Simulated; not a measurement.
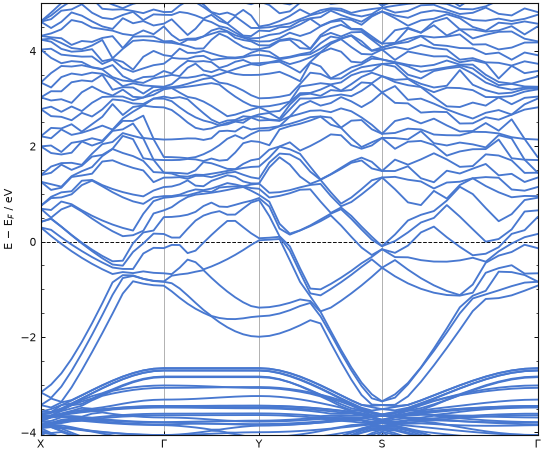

Band structure. Energies are counted from the Fermi level.

Structure: a (100) slab cut from Na$_{2}$Au (I4/mcm), ended by Na planes, 18 atoms in the cell.

Method: DFT PBE, scalar-relativistic, plane waves, PAW, no spin polarisation, 6×5×1 k mesh, 420 eV cutoff, Gaussian smearing of 0.1 eV.

### Is there a gap at the Fermi level?

A metal: bands cross the Fermi level along this path.

### Which levels at Γ lie nearest to the Fermi level?

At Γ the nearest levels lie 0.14 eV below and 0.16 eV above the Fermi level.

### On which lines of the path do bands cross the Fermi level?

Bands cross the Fermi level on every line of the path.

Spin-orbit coupling is left out, which matters for Au.

Cost: the PBE single point behind this (18 atoms in its input) took 8.3 min (wall time) on 4 threads of Arm Neoverse V1, with a peak memory of 6.3 GiB. The host was shared with other jobs. The program was a development build.
